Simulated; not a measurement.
```yaml
crystal:
  lattice:
    - [2.86500, 0.00000, 0.00000]
    - [0.00000, 4.64500, 0.00000]
    - [0.00000, 0.00000, 4.04500]
  atoms:
    - { symbol: B, position: [0.00000, 0.80900, 0.36100] }
    - { symbol: B, position: [0.00000, 0.19100, 0.36100] }
    - { symbol: B, position: [0.50000, 0.30900, 0.63900] }
    - { symbol: B, position: [0.50000, 0.69100, 0.63900] }
    - { symbol: Ru, position: [0.00000, 0.00000, 0.84920] }
    - { symbol: Ru, position: [0.50000, 0.50000, 0.15080] }
```

Space group Pmmn; not relaxed (largest force 0.5 eV/Å); computed pressure about −5 GPa in this cell; computed without spin polarisation.

Level of theory: DFT PBEsol, scalar-relativistic, plane waves, PAW.

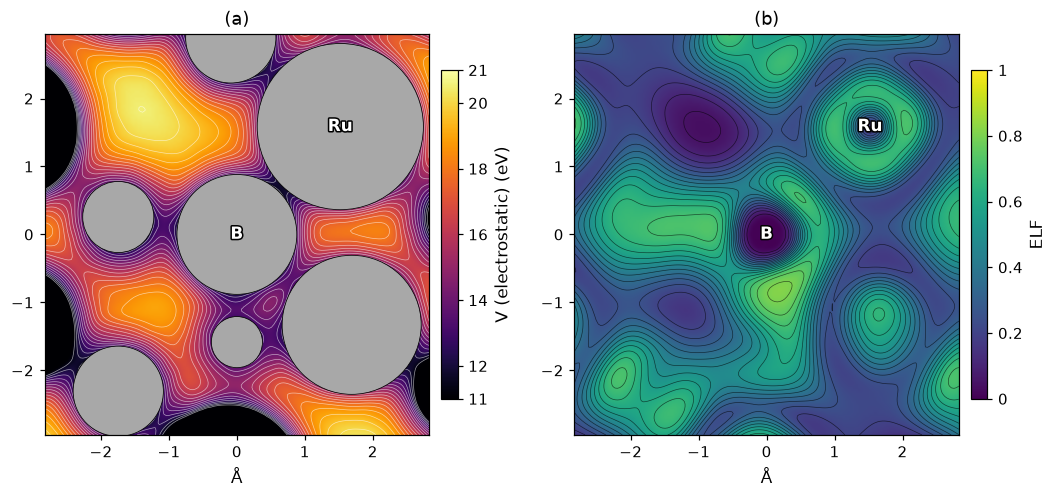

B₂Ru. (a) electrostatic potential (local pseudopotential plus Hartree) felt by an electron; (b) electron localisation function on the (111) plane of the conventional cell. Grey discs cover the atomic cores in the potential map.

Core electrons are frozen (PAW), and the valence fields are smoothed inside the atomic spheres.

> What do the fields say about this system?

- The section cuts through B and Ru sites.
- Atoms just off the plane (B, 0.6 Å away and Ru, 0.7 Å away) can leave unmarked features too.
- The features right at Ru lie inside the PAW spheres, where the map follows smoothed inner orbitals and isn't to be read closely.
- Outside the cores the potential energy rises away from the atoms and is highest about 1.5 Å from the nearest atoms; its zero is arbitrary.

> Metal or insulator at this level of theory?

It is metallic or semimetallic at this level of theory: no gap opens.

Time and hardware: a run of the PBEsol single point behind this (6 atoms in its input) took 8.9 s on 2 threads of Intel Xeon Platinum 8375C (Ice Lake), with a peak memory of 0.57 GiB. Command: `dft run input.yaml --threads 2 --pin off --max-ram 5120MiB --backend cpu --events-out ev --progress --plain --runs-dir out`. The host was shared, so the time is rough. The program was a development build.
